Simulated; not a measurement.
**V_O (0) in a 80-atom cell of Al2O3 (R-3c)**

One charge state (0) of a vacancy in Al2O3 (R-3c), run in a cell of 80 host atoms with 1 O taken out.

Main program and level: unnamed code; plane-wave PAW DFT, PBEsol; relaxation and single points of a defect supercell.

## Step 1: Set-up

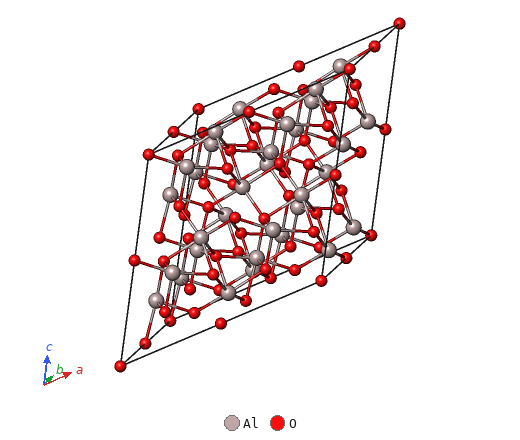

The cell as given, slightly off an axis (aluminium light grey, oxygen red). Bonds to atoms that aren't drawn are left out. Some periodic images of atoms are drawn too.

The cell holds 79 atoms: 32 Al and 47 O. Its edges and angles: a = 10.124 Å, b = 10.124 Å, c = 10.124 Å, α = 55.3°, β = 55.3°, γ = 55.3°. It derives from Al2O3 (space group R-3c). Nearest the centre at fractional (0.625, 0.278, 0.472): Al41 at 1.83 Å, Al2 at 1.83 Å, Al52 at 1.94 Å, Al53 at 1.94 Å, O16 at 2.49 Å, O79 at 2.49 Å, O57 at 2.58 Å, O18 at 2.58 Å.

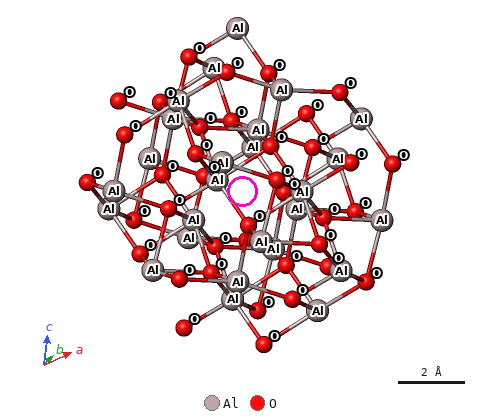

The atoms within 5 Å of the centre. A ring marks the centre wherever it is empty.

The host's dielectric constants go in as inputs: (3.29, 3.29, 3.26) for the electrons alone, (9.66, 9.66, 11.75) with the ions, from a response run on this crystal (DFPT, PBEsol) at that run's own cell.

The relaxed host is scaled by −1.5 % along all axes; the dielectric constants are those of the unstrained host.

The cell's shortest repeat is 9.4 Å.

## Step 2: Relaxing the atoms, PBEsol

Each atom starts 0.05 Å or so off its site in a random direction: a symmetric start keeps its symmetry, and would miss off-centre moves and Jahn–Teller distortions. Forces are taken at one point at (¼, ¼, ¼).

The input, q0.relax/input.yaml:

```yaml
crystal:
  lattice:
    - [4.70170575, 2.71453108, 8.54511639]
    - [-4.70170575, 2.71453108, 8.54511639]
    - [0.0, -5.42906216, 8.54511639]
  atoms:
    - { symbol: Al, position: [0.3239766, 0.3239766, 0.3239766] }
    - { symbol: Al, position: [0.4260234, 0.4260234, 0.4260234] }
    - { symbol: Al, position: [0.0739766, 0.0739766, 0.0739766] }
    - { symbol: Al, position: [0.1760234, 0.1760234, 0.1760234] }
    - { symbol: O, position: [0.22208415, 0.02791585, 0.375] }
    - { symbol: O, position: [0.47208415, 0.125, 0.27791585] }
    - { symbol: O, position: [0.02791585, 0.375, 0.22208415] }
    - { symbol: O, position: [0.375, 0.22208415, 0.02791585] }
    - { symbol: O, position: [0.125, 0.27791585, 0.47208415] }
    - { symbol: O, position: [0.27791585, 0.47208415, 0.125] }
    - { symbol: Al, position: [0.3239766, 0.3239766, 0.8239766] }
    - { symbol: Al, position: [0.4260234, 0.4260234, 0.9260234] }
    - { symbol: Al, position: [0.0739766, 0.0739766, 0.5739766] }
    - { symbol: Al, position: [0.1760234, 0.1760234, 0.6760234] }
    - { symbol: O, position: [0.22208415, 0.02791585, 0.875] }
    - { symbol: O, position: [0.47208415, 0.125, 0.77791585] }
    - { symbol: O, position: [0.02791585, 0.375, 0.72208415] }
    - { symbol: O, position: [0.375, 0.22208415, 0.52791585] }
    - { symbol: O, position: [0.125, 0.27791585, 0.97208415] }
    - { symbol: O, position: [0.27791585, 0.47208415, 0.625] }
    - { symbol: Al, position: [0.3239766, 0.8239766, 0.3239766] }
    - { symbol: Al, position: [0.4260234, 0.9260234, 0.4260234] }
    - { symbol: Al, position: [0.0739766, 0.5739766, 0.0739766] }
    - { symbol: Al, position: [0.1760234, 0.6760234, 0.1760234] }
    - { symbol: O, position: [0.22208415, 0.52791585, 0.375] }
    - { symbol: O, position: [0.47208415, 0.625, 0.27791585] }
    - { symbol: O, position: [0.02791585, 0.875, 0.22208415] }
    - { symbol: O, position: [0.375, 0.72208415, 0.02791585] }
    - { symbol: O, position: [0.125, 0.77791585, 0.47208415] }
    - { symbol: O, position: [0.27791585, 0.97208415, 0.125] }
    - { symbol: Al, position: [0.3239766, 0.8239766, 0.8239766] }
    - { symbol: Al, position: [0.4260234, 0.9260234, 0.9260234] }
    - { symbol: Al, position: [0.0739766, 0.5739766, 0.5739766] }
    - { symbol: Al, position: [0.1760234, 0.6760234, 0.6760234] }
    - { symbol: O, position: [0.22208415, 0.52791585, 0.875] }
    - { symbol: O, position: [0.47208415, 0.625, 0.77791585] }
    - { symbol: O, position: [0.02791585, 0.875, 0.72208415] }
    - { symbol: O, position: [0.375, 0.72208415, 0.52791585] }
    - { symbol: O, position: [0.125, 0.77791585, 0.97208415] }
    - { symbol: O, position: [0.27791585, 0.97208415, 0.625] }
    - { symbol: Al, position: [0.8239766, 0.3239766, 0.3239766] }
    - { symbol: Al, position: [0.9260234, 0.4260234, 0.4260234] }
    - { symbol: Al, position: [0.5739766, 0.0739766, 0.0739766] }
    - { symbol: Al, position: [0.6760234, 0.1760234, 0.1760234] }
    - { symbol: O, position: [0.72208415, 0.02791585, 0.375] }
    - { symbol: O, position: [0.97208415, 0.125, 0.27791585] }
    - { symbol: O, position: [0.52791585, 0.375, 0.22208415] }
    - { symbol: O, position: [0.875, 0.22208415, 0.02791585] }
    - { symbol: O, position: [0.77791585, 0.47208415, 0.125] }
    - { symbol: Al, position: [0.8239766, 0.3239766, 0.8239766] }
    - { symbol: Al, position: [0.9260234, 0.4260234, 0.9260234] }
    - { symbol: Al, position: [0.5739766, 0.0739766, 0.5739766] }
    - { symbol: Al, position: [0.6760234, 0.1760234, 0.6760234] }
    - { symbol: O, position: [0.72208415, 0.02791585, 0.875] }
    - { symbol: O, position: [0.97208415, 0.125, 0.77791585] }
    - { symbol: O, position: [0.52791585, 0.375, 0.72208415] }
    - { symbol: O, position: [0.875, 0.22208415, 0.52791585] }
    - { symbol: O, position: [0.625, 0.27791585, 0.97208415] }
    - { symbol: O, position: [0.77791585, 0.47208415, 0.625] }
    - { symbol: Al, position: [0.8239766, 0.8239766, 0.3239766] }
    - { symbol: Al, position: [0.9260234, 0.9260234, 0.4260234] }
    - { symbol: Al, position: [0.5739766, 0.5739766, 0.0739766] }
    - { symbol: Al, position: [0.6760234, 0.6760234, 0.1760234] }
    - { symbol: O, position: [0.72208415, 0.52791585, 0.375] }
    - { symbol: O, position: [0.97208415, 0.625, 0.27791585] }
    - { symbol: O, position: [0.52791585, 0.875, 0.22208415] }
    - { symbol: O, position: [0.875, 0.72208415, 0.02791585] }
    - { symbol: O, position: [0.625, 0.77791585, 0.47208415] }
    - { symbol: O, position: [0.77791585, 0.97208415, 0.125] }
    - { symbol: Al, position: [0.8239766, 0.8239766, 0.8239766] }
    - { symbol: Al, position: [0.9260234, 0.9260234, 0.9260234] }
    - { symbol: Al, position: [0.5739766, 0.5739766, 0.5739766] }
    - { symbol: Al, position: [0.6760234, 0.6760234, 0.6760234] }
    - { symbol: O, position: [0.72208415, 0.52791585, 0.875] }
    - { symbol: O, position: [0.97208415, 0.625, 0.77791585] }
    - { symbol: O, position: [0.52791585, 0.875, 0.72208415] }
    - { symbol: O, position: [0.875, 0.72208415, 0.52791585] }
    - { symbol: O, position: [0.625, 0.77791585, 0.97208415] }
    - { symbol: O, position: [0.77791585, 0.97208415, 0.625] }
  host:
    repeats: [2, 2, 2]
    atoms:
      - { symbol: Al, position: [0.6479532, 0.6479532, 0.6479532] }
      - { symbol: Al, position: [0.8520468, 0.8520468, 0.8520468] }
      # ... 8 more atoms of the perfect host
basis:
  ecutwfc: 420
  xc_grid: 2
hamiltonian:
  xc: pbesol
  pseudopotentials: { kind: paw, paw: { folder: soft_1 }, xc_functional: pbe }
kpoints:
  mp_grid: { grid: [1, 1, 1], shift: [0.25, 0.25, 0.25] }
scf:
  occupations: { method: fixed }
  max_iter: 60
output:
  forces: true
  charged_corrections:
    epsilon: [3.29, 3.29, 3.26]
    static_epsilon: [9.66, 9.66, 11.75]
    defect_position: [0.625, 0.277916, 0.472084]
relax:
  f_tol: 0.02
  max_steps: 80
  random_displacement: { amplitude: 0.05, seed: 177 }
checkpoint:
  write: "../q0.relax.run"
  compress: false
  write_wavefunctions: true
  write_every: 100000
```

Launch:

```sh
$ dft run input.yaml --threads 4 --pin off --max-ram 7536MiB --backend cpu --events-out ev --progress --plain --runs-dir out
```

Numbers of over 12 decimals in the logs are rounded to 6 here.

Output:

```text
[... repeated set-up lines and file paths are left out, and long positions are rounded to six places ...]
Engine: dft, x86_64-unknown-linux-gnu
Pseudopotentials: kind: paw
Pseudopotential: Al, paw, valence charge 3, recommended cutoff 420 eV (normal), soft_1/Al.paw
Pseudopotential: O, paw, valence charge 6, recommended cutoff 420 eV (normal), soft_1/O.paw
Functional definition: PBEsol
  exchange = pbesol_x
  correlation = pbesol_c
Crystal: 79 atoms, lattice volume = 654.364 Å³
Basis set: ecut = 420 eV, 12761 PW (Γ), exchange–correlation on 144×144×144 points (8 copies of the dense FFT grid, shifted against one another)
Bands: 268, of which v1, the nominal top of the filled ones, is band 189 counted from 1 (188 counted from 0)
Symmetry: 1 space group operations
k-points: 1
Non-local potential: Al, projectors of the file, l = 0: 2, l = 1: 2, l = 2: 1
Non-local potential: O, projectors of the file, l = 0: 2, l = 1: 2, l = 2: 1
PAW form: soft (Blöchl's): semilocal exchange-correlation on the pseudo side does not see the compensation charge
PAW frozen core: Al, regenerated for the run's functional, and the local potential with it (the file was generated under x = pbe(κ = 0.804, μ = 0.219515), c = pbe(β = 0.066725))
PAW frozen core: O, regenerated for the run's functional, and the local potential with it (the file was generated under x = pbe(κ = 0.804, μ = 0.219515), c = pbe(β = 0.066725))
PAW one-centre angular grid: Al, 110 points (default); XC on 64 Gauss nodes
PAW one-centre angular grid: O, 110 points (default); XC on 64 Gauss nodes
Initial density: superposition of atomic densities (chi_scale 0.1, normalization cell, long waves kept (reshape's long-wave potential 0.20 eV rms))
Initial wavefunctions: pseudopotential atomic-orbital guess
Functional: x = pbesol(κ = 0.804, μ = 0.123457), c = pbesol(β = 0.046)
SCF iter   1: F=—  HF=-43289.920208 eV  |F-HF|=—  |Δ(HF+E_count)|=         —  Δρ=1.24e-1  dr2=9.29e1  ethr=3.10e-3  ⟨swp⟩=5.0  Hψ=816  notcnv=0  defer=76
preconditioner: auto → Resta (q_TF=auto, 2.490 Å⁻¹)  ε∞=3.3  [insulator: Δε(μ)=4.511 eV  Ē_g=18.785 eV  n_scr=168 (ndim 8)  ℏωp=28.2 eV  f_vac=0.000  ε∞_Penn≈3.3]
SCF iter   2: F=—  HF=-43264.342758 eV  |F-HF|=—  |Δ(HF+E_count)|=    2.56e1  Δρ=4.20e-2  dr2=6.16e0  ethr=3.10e-3  ⟨swp⟩=3.0  Hψ=472  notcnv=0  defer=76
SCF iter   3: F=—  HF=-43262.898006 eV  |F-HF|=—  |Δ(HF+E_count)|=    1.44e0  Δρ=2.08e-2  dr2=1.63e0  ethr=1.63e-3  ⟨swp⟩=2.0  Hψ=281  notcnv=0  defer=75
SCF iter   4: F=—  HF=-43262.597188 eV  |F-HF|=—  |Δ(HF+E_count)|=   3.01e-1  Δρ=1.72e-3  dr2=1.18e-2  ethr=4.30e-4  ⟨swp⟩=3.0  Hψ=383  notcnv=0  defer=77
SCF iter   5: F=—  HF=-43262.602250 eV  |F-HF|=—  |Δ(HF+E_count)|=   5.06e-3  Δρ=1.07e-3  dr2=5.11e-3  ethr=3.12e-6  ⟨swp⟩=3.0  Hψ=442  notcnv=0  defer=77
SCF iter   6: F=—  HF=-43262.602036 eV  |F-HF|=—  |Δ(HF+E_count)|=   2.14e-4  Δρ=1.68e-4  dr2=1.67e-4  ethr=1.35e-6  ⟨swp⟩=2.0  Hψ=379  notcnv=0  defer=77
SCF iter   7: F=—  HF=-43262.602096 eV  |F-HF|=—  |Δ(HF+E_count)|=   6.03e-5  Δρ=6.06e-5  dr2=2.07e-5  ethr=4.42e-8  ⟨swp⟩=2.0  Hψ=339  notcnv=0  defer=77
SCF iter   8: F=-43262.602096 eV  HF=-43262.602099 eV  |F-HF|=3.91e-6  |Δ(HF+E_count)|=   3.30e-6  Δρ=3.51e-5  dr2=5.73e-6  ethr=2.65e-9  ⟨swp⟩=4.0  Hψ=766  notcnv=0
SCF 1 converged in 8 iterations: F = -43262.602096 eV  dr2 = 5.73e-6
  greatest PAW one-centre occupation: 0.860 electrons in one spin orbital (limit 2), on the O atom at site 74 (counted from 0), in its partial waves of l = 0
relax step   1: F+E_penalty+E_count = -43262.60209554 eV  Δ(F+E_penalty+E_count) = +0.000e0 eV  max|allowed force component| = 1.816e0 eV/Å  Δτ_max = 0.0000 Å  (8 SCF iters, dr2 threshold 1.00e-5 eV, accepted)
[... the SCF cycles and remarks between the steps are left out from here to the last step ...]
relax step   2: F+E_penalty+E_count = -43263.87858789 eV  Δ(F+E_penalty+E_count) = -1.276e0 eV  max|allowed force component| = 1.131e0 eV/Å  Δτ_max = 0.0601 Å  (5 SCF iters, dr2 threshold 1.00e-4 eV, accepted)
relax step   3: F+E_penalty+E_count = -43264.75748379 eV  Δ(F+E_penalty+E_count) = -8.789e-1 eV  max|allowed force component| = 1.593e-1 eV/Å  Δτ_max = 0.0761 Å  (5 SCF iters, dr2 threshold 7.99e-5 eV, accepted)
relax step   4: F+E_penalty+E_count = -43264.76216886 eV  Δ(F+E_penalty+E_count) = -4.685e-3 eV  max|allowed force component| = 6.452e-2 eV/Å  Δτ_max = 0.0223 Å  (5 SCF iters, dr2 threshold 1.59e-6 eV, accepted)
SCF iter   1: F=—  HF=-43264.762798 eV  |F-HF|=—  |Δ(HF+E_count)|=         —  Δρ=2.32e-4  dr2=4.89e-4  ethr=6.00e-7  ⟨swp⟩=5.0  Hψ=525  notcnv=0  defer=77
SCF iter   2: F=—  HF=-43264.762665 eV  |F-HF|=—  |Δ(HF+E_count)|=   1.33e-4  Δρ=1.09e-4  dr2=1.05e-4  ethr=1.29e-7  ⟨swp⟩=3.0  Hψ=407  notcnv=0  defer=75
SCF iter   3: F=—  HF=-43264.762637 eV  |F-HF|=—  |Δ(HF+E_count)|=   2.78e-5  Δρ=3.58e-5  dr2=6.75e-6  ethr=2.77e-8  ⟨swp⟩=2.0  Hψ=336  notcnv=0  defer=74
SCF iter   4: F=—  HF=-43264.763082 eV  |F-HF|=—  |Δ(HF+E_count)|=   4.44e-4  Δρ=1.08e-5  dr2=6.62e-7  ethr=1.79e-9  ⟨swp⟩=2.0  Hψ=363  notcnv=0  defer=74
SCF iter   5: F=-43264.763082 eV  HF=-43264.763082 eV  |F-HF|=1.34e-8  |Δ(HF+E_count)|=   1.40e-7  Δρ=2.13e-6  dr2=2.61e-8  ethr=2.65e-11  ⟨swp⟩=4.0  Hψ=770  notcnv=0
SCF 5 converged in 5 iterations: F = -43264.763082 eV  dr2 = 2.61e-8
relax step   5: F+E_penalty+E_count = -43264.76308163 eV  Δ(F+E_penalty+E_count) = -9.128e-4 eV  max|allowed force component| = 6.826e-3 eV/Å  Δτ_max = 0.0034 Å  (5 SCF iters, accepted)
NSCF: frozen V_eff on 1 k-points
the band table was solved once a step of the walk had ended and its energy, with any forces and stress, was formed, with the checks that follow a solve (1406 applications of the Hamiltonian). They found nothing against the state; [...]
SCF converged after 5 iterations
Free energy (F): -43264.763082 eV
Harris-Foulkes:  -43264.763082 eV  (|F-HF|=1.34e-8)
Internal energy: -43264.763082 eV  (E = F + TS)
E sigma→0 (E₀):  -43264.763082 eV
Fermi energy:    10.243145 eV
--- Per-component energies (eV) ---
  E_band       = 585.539272
  E_kinetic    = 8988.504165
  E_local      = -15382.150779  (includes V_loc(G=0)·N_el)
  E_nonlocal   = 2791.814600
  E_hartree    = 5866.133261
  E_xc         = -4626.541075
  E_vxc        = -5345.450095  (∫ρ·V_xc dr)
  E_paw        = -22036.643681  (= ΣΔE_a)
  E_vpaw       = -2199.482930  (= ΣTr[D̂ρ^β])
  E_aug_tail   = 0.037449  (compensation charges beyond the density's cutoff)
  E_ewald      = -18868.188005
  E_core_change = 2.270982  (= ΣΔE_core)
  E_smearing   = -0.000000  (= −TS)
  E_closure    = -0.000000  (closes the sum)
  Σ components = -43264.763082   (vs F -43264.763082, Δ=0.00e0)
--- Forces (eV/Å), atoms counted from 1 ---
  atom   1  Al     0.00024290    -0.00016552     0.00240503
  atom   2  Al     0.00166242     0.00484293     0.00406787
  [... 13 atoms left out ...]
  atom  16  O     -0.00036640     0.00076234    -0.00054925
  [... 1 atom left out ...]
  atom  18  O     -0.00005344     0.00004156     0.00034126
  [... 22 atoms left out ...]
  atom  41  Al    -0.00493496     0.00144567    -0.00391498
  [... 3 atoms left out ...]
  atom  45  O     -0.00071522    -0.00355983     0.00161108
  [... 6 atoms left out ...]
  atom  52  Al     0.00190351    -0.00098181     0.00682568
  atom  53  Al     0.00009486    -0.00176779    -0.00565559
  [... 2 atoms left out ...]
  atom  56  O      0.00221367    -0.00167194    -0.00086049
  atom  57  O      0.00105472    -0.00011306     0.00013662
  [... 21 atoms left out ...]
  atom  79  O     -0.00072406     0.00081941     0.00048180
  max |Σ_I F_I| component: 1.16e-6 eV/Å
--- Band table (eV) ---
  k-point 0: bands = ["-11.3793", "-10.8315", "-10.3708", "-10.3585", [... 260 left out ...] "21.2032", "21.3660", "21.4082", "21.4378"]
--- Relaxed structure (5 steps of the walk, 5 accepted, 0 SCFs on fresh bases) ---
  F+E_penalty+E_count = -43264.76308163 eV   max|allowed force component| = 6.826e-3 eV/Å
  atoms:
    - { symbol: Al, position: [0.324454, 0.326185, 0.324452] }
    - { symbol: Al, position: [0.439813, 0.418492, 0.428061] }
    [... 13 atoms left out ...]
    - { symbol: O, position: [0.472970, 0.127283, 0.775550] }
    [... 1 atom left out ...]
    - { symbol: O, position: [0.376972, 0.221370, 0.528047] }
    [... 22 atoms left out ...]
    - { symbol: Al, position: [0.810321, 0.322498, 0.332082] }
    [... 3 atoms left out ...]
    - { symbol: O, position: [0.721924, 0.029956, 0.374705] }
    [... 6 atoms left out ...]
    - { symbol: Al, position: [0.574685, 0.073317, 0.574238] }
    - { symbol: Al, position: [0.675467, 0.176310, 0.677257] }
    [... 2 atoms left out ...]
    - { symbol: O, position: [0.528237, 0.375850, 0.720602] }
    - { symbol: O, position: [0.873174, 0.222514, 0.529192] }
    [... 21 atoms left out ...]
    - { symbol: O, position: [0.777184, 0.975008, 0.623284] }
```

The job ended after 17 s (4 threads of Intel Xeon 6975P-C (Granite Rapids), shared host; peak memory 1.4 GiB).

Step by step:

```
step  energy less that of the first step (eV)  largest force component (eV/Å)
   1                                   0.0000                          1.8159
   2                                  -1.2765                          1.1309
   3                                  -2.1554                          0.1593
   4                                  -2.1601                          0.0645
   5                                  -2.1610                          0.0068
```

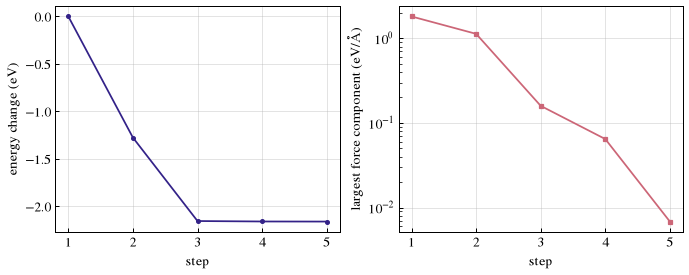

Energy and largest force along the relaxation.

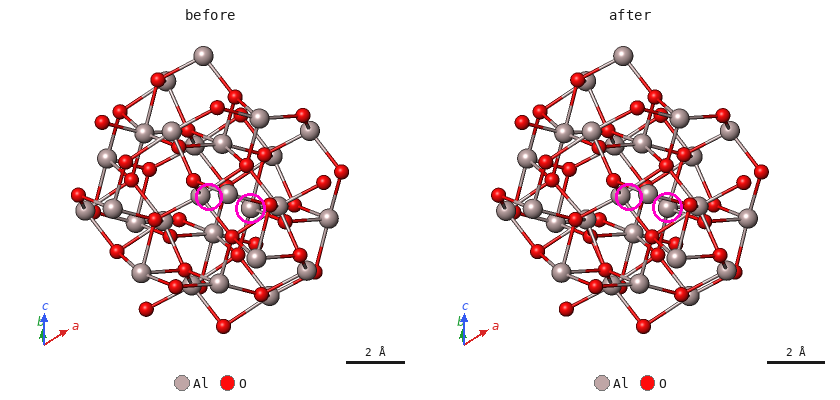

Before and after: the atoms that start within 5 Å of the centre. Al41, which moves most, is ringed if it is among them. A ring with no atom in it marks the empty centre.

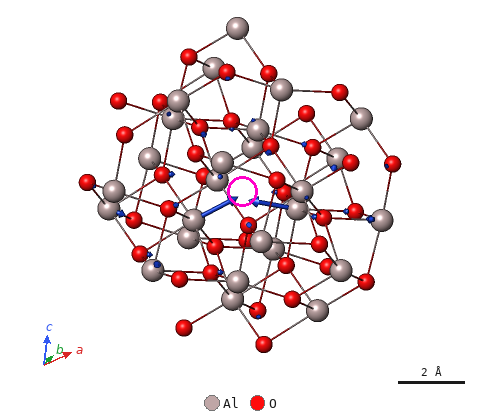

Displacements in the relaxation from the typed sites near the centre, exaggerated, the mean shift taken out; the longest in the cell stands for 0.12 Å. A ring marks the centre wherever it is empty.

The atoms that moved most (Å, from the sites as typed, ahead of the random displacement, the mean shift of all atoms taken out):

| atom | dx | dy | dz | length |
| --- | --- | --- | --- | --- |
| Al41 | -0.054 | -0.088 | -0.066 | 0.122 |
| Al2 | 0.103 | 0.003 | 0.065 | 0.122 |
| Al4 | -0.027 | -0.010 | 0.000 | 0.029 |
| Al33 | 0.022 | 0.018 | 0.000 | 0.029 |
| Al42 | 0.001 | 0.005 | -0.022 | 0.022 |
| Al1 | -0.005 | 0.002 | 0.022 | 0.022 |
| O16 | -0.004 | 0.018 | 0.001 | 0.019 |
| O79 | -0.014 | 0.012 | -0.001 | 0.019 |

The largest force component ends at 0.0068 eV/Å, within the tolerance of 0.02 eV/Å. The energy fell by 2.16 eV, counted from the randomly displaced start.

Neighbours of the ideal centre at the end:

| atom | distance (Å) |
| --- | --- |
| Al2 | 1.713 |
| Al41 | 1.716 |
| Al52 | 1.945 |
| Al53 | 1.953 |
| O79 | 2.468 |
| O16 | 2.469 |
| O18 | 2.569 |
| O57 | 2.577 |

(Continued in part 2 of 2.)

[Logs are printed without paths, hosts, clocks, repeated set-up lines and the standing remarks that a program may print on its own settings, such as how far it seeks lower states.]

[Hosts, paths, dates, database ids (printed as entryN), source tags and the programs' standing remarks are cut or masked in the printed files.]

[A defect's name tells the site on which it was built; relaxed atoms can leave that site.]

[For some hosts the program warned that the k-mesh of the response run may be too coarse for force constants and the static dielectric constant; such warnings are not shown here.]
